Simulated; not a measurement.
# Formation energy and levels of the substitutional impurity Ga_Sn in SnO2 (P4_2/mnm)

Wanted: the transition levels of a substitutional impurity in SnO2 (P4_2/mnm), from a cell of 72 host atoms with 1 Sn taken out and 1 Ga put in.

Program: an electronic-structure code. Level of theory: place-levels on r2SCAN runs: charge-transition levels and formation energies with image-charge correction and potential alignment at the atomic sites; PAW set soft_1. Results are calculated unless marked as measured.

Experimental background.

“Tunable Transparent Conductors Based on SnO2: Theoretical and Experimental Studies of Codoping” (2024, pmc:11656248) quotes from earlier work for SnO2, rutile (undoped SnO2, value from earlier experiment): band gap (band gap of undoped SnO2, quoted experimental value) about 3.6 eV [Literature value quoted in passing in the theory part as a benchmark; sample form …].

**1. Starting point**

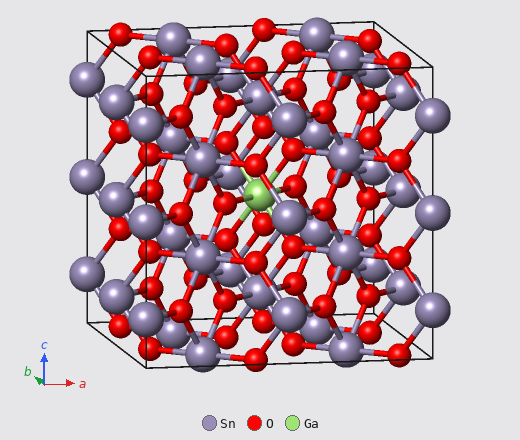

The starting structure, seen slightly off an axis (tin purple, oxygen red, gallium green). Some periodic images of atoms are drawn too.

The cell holds 72 atoms: 23 Sn, 48 O and 1 Ga. Cell: a = 9.516 Å, b = 9.516 Å, c = 9.602 Å, α = 90.0°, β = 90.0°, γ = 90.0°. It derives from SnO2 (space group P4_2/mnm). Nearest the centre at fractional (0.500, 0.500, 0.667): Ga68 at 0.00 Å, O71 at 2.06 Å, O18 at 2.06 Å, O28 at 2.07 Å, O45 at 2.07 Å, O34 at 2.07 Å, O51 at 2.07 Å, Sn62 at 3.20 Å.

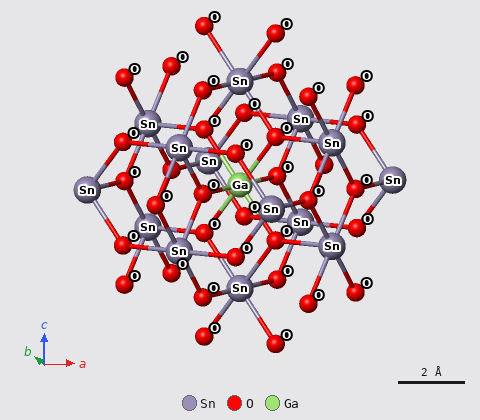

The atoms within 5 Å of the centre.

Coordinates:

```xyz
72
Lattice="9.5155 0.0000 0.0000 0.0000 9.5155 0.0000 0.0000 0.0000 9.6020" Properties=species:S:1:pos:R:3 pbc="T T T"
Sn    2.3789    2.3789    1.6003
Sn    0.0000    0.0000    0.0000
O     0.9233    3.8345    1.6003
O     3.8345    0.9233    1.6003
O     1.4556    1.4556    0.0000
O     3.3022    3.3022    0.0000
Sn    2.3789    2.3789    4.8010
Sn    0.0000    0.0000    3.2007
O     0.9233    3.8345    4.8010
O     3.8345    0.9233    4.8010
O     1.4556    1.4556    3.2007
O     3.3022    3.3022    3.2007
Sn    2.3789    2.3789    8.0017
Sn    0.0000    0.0000    6.4014
O     0.9233    3.8345    8.0017
O     3.8345    0.9233    8.0017
O     1.4556    1.4556    6.4014
O     3.3022    3.3022    6.4014
Sn    2.3789    7.1366    1.6003
Sn    0.0000    4.7578    0.0000
O     0.9233    8.5922    1.6003
O     3.8345    5.6810    1.6003
O     1.4556    6.2134    0.0000
O     3.3022    8.0599    0.0000
Sn    2.3789    7.1366    4.8010
Sn    0.0000    4.7578    3.2007
O     0.9233    8.5922    4.8010
O     3.8345    5.6810    4.8010
O     1.4556    6.2134    3.2007
O     3.3022    8.0599    3.2007
Sn    2.3789    7.1366    8.0017
Sn    0.0000    4.7578    6.4014
O     0.9233    8.5922    8.0017
O     3.8345    5.6810    8.0017
O     1.4556    6.2134    6.4014
O     3.3022    8.0599    6.4014
Sn    7.1366    2.3789    1.6003
Sn    4.7578    0.0000    0.0000
O     5.6810    3.8345    1.6003
O     8.5922    0.9233    1.6003
O     6.2134    1.4556    0.0000
O     8.0599    3.3022    0.0000
Sn    7.1366    2.3789    4.8010
Sn    4.7578    0.0000    3.2007
O     5.6810    3.8345    4.8010
O     8.5922    0.9233    4.8010
O     6.2134    1.4556    3.2007
O     8.0599    3.3022    3.2007
Sn    7.1366    2.3789    8.0017
Sn    4.7578    0.0000    6.4014
O     5.6810    3.8345    8.0017
O     8.5922    0.9233    8.0017
O     6.2134    1.4556    6.4014
O     8.0599    3.3022    6.4014
Sn    7.1366    7.1366    1.6003
Sn    4.7578    4.7578    0.0000
O     5.6810    8.5922    1.6003
O     8.5922    5.6810    1.6003
O     6.2134    6.2134    0.0000
O     8.0599    8.0599    0.0000
Sn    7.1366    7.1366    4.8010
Sn    4.7578    4.7578    3.2007
O     5.6810    8.5922    4.8010
O     8.5922    5.6810    4.8010
O     6.2134    6.2134    3.2007
O     8.0599    8.0599    3.2007
Sn    7.1366    7.1366    8.0017
Ga    4.7578    4.7578    6.4014
O     5.6810    8.5922    8.0017
O     8.5922    5.6810    8.0017
O     6.2134    6.2134    6.4014
O     8.0599    8.0599    6.4014
```

The host's dielectric constants go in as inputs: (4.60, 4.60, 4.91) for the electrons alone, (13.48, 13.48, 10.42) with the ions, from a response run on this crystal (DFPT, PBEsol) at that run's own cell.

The cell's shortest repeat is 9.5 Å.

**2. Charge states**

A transition level is the Fermi level at which two charge states cost the same, so each charge needs its own total energy, at its own relaxed structure.

Random displacements of about 0.05 Å break the site symmetry at the start, so that the relaxation can reach a distorted minimum if there is one. Forces are taken at one point at (¼, ¼, ¼). The cell holds 1 electron more than the neutral one, with a uniform background that keeps it neutral on the whole.

The sampling was tested on the host first: at the k-points planned (1x1x1 shifted 0.25 0.25 0.25) its energy lies 0.000 eV an atom from the dense-mesh value, under the bound of 0.02 eV set for this test; that bounds the host's error, not the defect's.

One state's input; the others differ in charge, spin, start and seed, and in occupations where the table says so.

Input file qm1.relax/input.yaml:

```yaml
crystal:
  lattice:
    - [4.75775154, 0.0, 0.0]
    - [0.0, 4.75775154, 0.0]
    - [0.0, 0.0, 3.20068146]
  atoms:
    - { symbol: Sn, position: [0.5, 0.5, 0.5] }
    - { symbol: Sn, position: [0.0, 0.0, 0.0] }
    - { symbol: O, position: [0.19405723, 0.80594277, 0.5] }
    - { symbol: O, position: [0.80594277, 0.19405723, 0.5] }
    - { symbol: O, position: [0.30594277, 0.30594277, 0.0] }
    - { symbol: O, position: [0.69405723, 0.69405723, 0.0] }
  supercell: [2, 2, 3]
  defects: [{ substitution: { at: 67, symbol: Ga } }]
total_charge: -1
basis:
  ecutwfc: 500
  xc_grid: 2
hamiltonian:
  xc: r2scan
  pseudopotentials: { kind: paw, paw: { folder: soft_1 } }
kpoints:
  mp_grid: { grid: [1, 1, 1], shift: [0.25, 0.25, 0.25] }
scf:
  occupations: { method: fixed }
  max_iter: 80
output:
  forces: true
  charged_corrections: { epsilon: [4.6, 4.6, 4.91], static_epsilon: [13.48, 13.48, 10.42] }
relax:
  f_tol: 0.02
  max_steps: 80
  random_displacement: { amplitude: 0.05, seed: 8776 }
checkpoint:
  write: "../qm1.relax.run"
  compress: false
  write_wavefunctions: true
  write_every: 100000
```

On the command line:

```sh
$ dft run input.yaml --threads 8 --pin off --max-ram 15073MiB --backend cpu --events-out ev --progress --plain --runs-dir out
```

Defect states can disperse in a cell of this size, so the energy is taken again at a 2×2×2 shifted mesh, on the relaxed structure.

The run of this state that the levels use, under r2SCAN:

Input file qm1.point/input.yaml:

```yaml
crystal:
  checkpoint: "../qm1.relax.run"
  host: checkpoint
total_charge: -1
basis:
  ecutwfc: 500
  xc_grid: 2
hamiltonian:
  xc: r2scan
  pseudopotentials: { kind: paw, paw: { folder: soft_1 } }
kpoints:
  mp_grid: { grid: [2, 2, 2], shift: [0.5, 0.5, 0.5] }
scf:
  occupations: { method: fermi_dirac, width: 0.01 }
  max_iter: 80
output:
  forces: true
  eigenvalues: true
  charged_corrections:
    epsilon: [4.6, 4.6, 4.91]
    static_epsilon: [13.48, 13.48, 10.42]
    defect_position: [0.5, 0.5, 0.666667]
  eigenstates: { localisation: true }
  populations: true
  band_densities: [{ bands: [v1, v1] }, { bands: [c1, c1] }]
  write_density: true
  write_potential: true
  volumetric_format: npy
  elf: true
checkpoint:
  read: "../qm1.relax.run"
  write: "../qm1.point.run"
  compress: false
  write_wavefunctions: false
  write_every: 100000
```

Relaxations under r2SCAN at one point at (¼, ¼, ¼); times on 8 threads of Arm Neoverse V2, shared host:

```csv
charge,moment (μB),occupations,outcome,steps,largest displacement against the far atoms (Å),time
−1,0,fixed,converged,4,0.05,72 s
0,1,fixed,converged,5,0.06,3.6 min
+1,0,fixed,converged,4,0.06,87 s
+1,2,fixed,converged,6,0.06,4.6 min
```

Single points under r2SCAN at a 2×2×2 shifted mesh; times on 8 threads of Arm Neoverse V2, shared host:

```csv
charge,moment (μB),occupations,outcome,time
−1,0,fermi-dirac,converged,87 s
0,1,fermi-dirac,converged,3.9 min
+1,0,fermi-dirac,converged,97 s
+1,2,fermi-dirac,converged,3.8 min
```

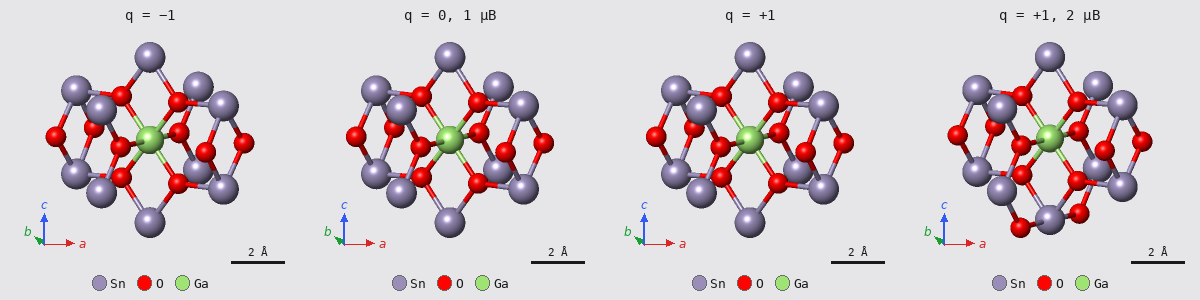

The structures near the centre after relaxation with r2SCAN, by charge.

Distances (Å) from Ga68 to the nearest atoms after relaxation with r2SCAN:

```csv
charge,moment (μB),1.,2.,3.,4.,5.,6.
−1,0,O 2.02,O 2.02,O 2.02,O 2.02,O 2.02,O 2.02
0,1,O 2.01,O 2.01,O 2.01,O 2.01,O 2.01,O 2.01
+1,0,O 2.01,O 2.01,O 2.01,O 2.01,O 2.01,O 2.01
+1,2,O 2.00,O 2.00,O 2.00,O 2.00,O 2.00,O 2.00
```

**3. Levels against the band edges, r2SCAN**

A charged cell interacts with its images and the background, and its potential has another zero than the host's. place-levels removes the first by a point-charge model, screened by the static dielectric constant since the ions have relaxed around the charge, and the second by comparing potentials at atoms far from the defect.

The host is a run of the defect-free crystal in the same cutoffs, grids and k-points, so that basis and sampling errors cancel in part in the differences. The host is run in a cell of 6 atoms on a matching mesh. Its band edges are searched through the zone by a band path, so the gap is smaller than, or equal to, that on the mesh. Chemical potentials are energies per atom of Sn (alpha-Sn (diamond)) and Ga (alpha-Ga (Cmce)), run with the same functional and cutoff.

Input file levels.point.yaml:

```yaml
host:
  run: host.point.run
states: [qm1.point.run, q0_M1.point.run, qp1.point.run, qp1_M2.point.run]
geometry_from:
  qm1.point.run: qm1.relax.run
  q0_M1.point.run: q0_M1.relax.run
  qp1.point.run: qp1.relax.run
  qp1_M2.point.run: qp1_M2.relax.run
  host.point.run: host.relax.run
chemical_potentials:
  Sn:
    energy: -6038.703821
    dataset: <sha256 of the dataset>
  Ga:
    energy: -3790.270342
    dataset: <sha256 of the dataset>
epsilon: [4.6, 4.6, 4.91]
static_epsilon: [13.48, 13.48, 10.42]
vertical:
  - { from: qm1.point.run, to: qm1.point_neutral.run }
  - { from: qp1.point.run, to: qp1.point_neutral.run }
  - { from: qp1_M2.point.run, to: qp1_M2.point_neutral.run }
```

On the command line:

```sh
$ dft place-levels levels.point.yaml -- --threads 8 --pin off --max-ram 15073MiB
```

Numbers of over 12 decimals in the logs are rounded to 6 here.

The log of the run:

```text
[... repeated set-up lines and file paths are left out, and long positions are rounded to six places ...]
(+1/0) 0.000 eV above the valence edge (-0.236 eV without the band-filling correction), 1.795 eV under the conduction edge
(0/-1) 0.106 eV above the valence edge, 1.690 eV under the conduction edge
formation energy of charge +1: +1.955 eV with the Fermi level at the valence edge
formation energy of charge 0: +1.955 eV with the Fermi level at the valence edge
formation energy of charge -1: +2.061 eV with the Fermi level at the valence edge
vertical -1 to 0: no energy, since no alignment is typed
  the change from vertical[0].from (qm1.point.run) to vertical[0].to (qm1.point_neutral.run): by its potential at epsilon [4.6, 4.6, 4.91] it stands at 0.500 0.500 0.667, with an rms radius of about 4.6 Å (2.7 2.7 2.6 Å across the planes of the cell's [...]
vertical +1 to 0: no energy, since no alignment is typed
  the change from vertical[1].from (qp1.point.run) to vertical[1].to (qp1.point_neutral.run): by its potential at epsilon [4.6, 4.6, 4.91] it is spread over the cell along a vector, with an rms radius of about 7.8 Å (4.6 4.6 4.3 Å across the planes of the [...]
vertical +1 to 0: no energy, since no alignment is typed
  the change from vertical[2].from (qp1_M2.point.run) to vertical[2].to (qp1_M2.point_neutral.run): by its potential at epsilon [4.6, 4.6, 4.91] it stands at 0.501 0.499 0.667, with an rms radius of about 5.4 Å (3.1 3.1 3.2 Å across the planes of the cell's [...]
  edges by r2scan, gap 1.795 eV; the host is sampled to repeats of 26.91 Å
  the defect's cells are sampled to repeats of 26.91 Å, like sampling
  charge +1: -169989.1257 eV with its correction of -0.136 eV, at epsilon [13.48, 13.48, 10.42], aligned at sites: -0.3077 eV, mean over 37 atomic sites at or beyond 4.76 Å from the defect at [0.5000, 0.5000, 0.6667], with +0.000000 for the charge's moments [...]
  charge 0: +0.000 eV for its dipole among its images, +0.000 omitted
  charge -1: -169971.3892 eV with its correction of +0.321 eV, at epsilon [13.48, 13.48, 10.42], aligned at sites: -0.1493 eV, mean over 37 atomic sites at or beyond 4.76 Å from the defect at [0.5000, 0.5000, 0.6667], with +0.000000 for the charge's moments [...]
  charge +1: states[3] (qp1_M2.point.run) stands 0.129 eV higher, with a moment of 2.00 μB against 0.00
  of states[2] (qp1.point.run): it parts from the run at its places by a charge that spreads by about 4.6 Å along one vector (1.6 Å or more is wide), by its potential at epsilon [4.6, 4.6, 4.91], taken for that of held ions (one typed too small widens it), [...]
  of states[1] (q0_M1.point.run): stability_check_not_made
  of states[0] (qm1.point.run): it parts from the run at its places by a charge that spreads by about 2.7 Å along one vector (1.6 Å or more is wide), by its potential at epsilon [4.6, 4.6, 4.91], taken for that of held ions (one typed too small widens it), [...]
  of states[3] (qp1_M2.point.run): it parts from the run at its places by a charge that spreads by about 3.2 Å along one vector (1.7 Å or more is wide), by its potential at epsilon [4.6, 4.6, 4.91], taken for that of held ions (one typed too small widens it), [...]
  of vertical[0].from (qm1.point.run): its displacements don't fall off away from the defect: farther atoms stand 0.01 Å off the host's places. [...]
  of vertical[0].to (qm1.point_neutral.run): its displacements don't fall off away from the defect: farther atoms stand 0.01 Å off the host's places. [...]
  of vertical[1].from (qp1.point.run): it parts from the run at its places by a charge that spreads by about 4.6 Å along one vector (1.6 Å or more is wide), by its potential at epsilon [4.6, 4.6, 4.91], taken for that of held ions (one typed too small widens [...]
  of vertical[1].to (qp1.point_neutral.run): stability_check_not_made
  of vertical[2].from (qp1_M2.point.run): its moments are held at its close (magnetization.spin_locking), by a field of 0.011 eV a Bohr magneton, and its energy and levels are of the state that this holds: a run that lets them go can end lower; [...]
  of vertical[2].to (qp1_M2.point_neutral.run): it set out from the moments of a save, which an earlier run chose (saved_moments_taken); stability_check_not_made
```

It took 0.48 s on 8 threads of Arm Neoverse V2, shared host.

(Part 1 of 2 ends here.)

[Logs are printed without paths, hosts, clocks, repeated set-up lines and the standing remarks that a program may print on its own settings, such as how far it seeks lower states.]

[Hosts, paths, dates, database ids (printed as entryN), source tags and the programs' standing remarks are cut or masked in the printed files.]

[Where a table of states has a column of steps, it counts the stored structures, which are thinned; the runs took as many ionic steps or more.]

[A defect's name tells the site on which it was built; relaxed atoms can leave that site.]

[For some hosts the program warned that the k-mesh of the response run may be too coarse for force constants and the static dielectric constant; such warnings are not shown here.]
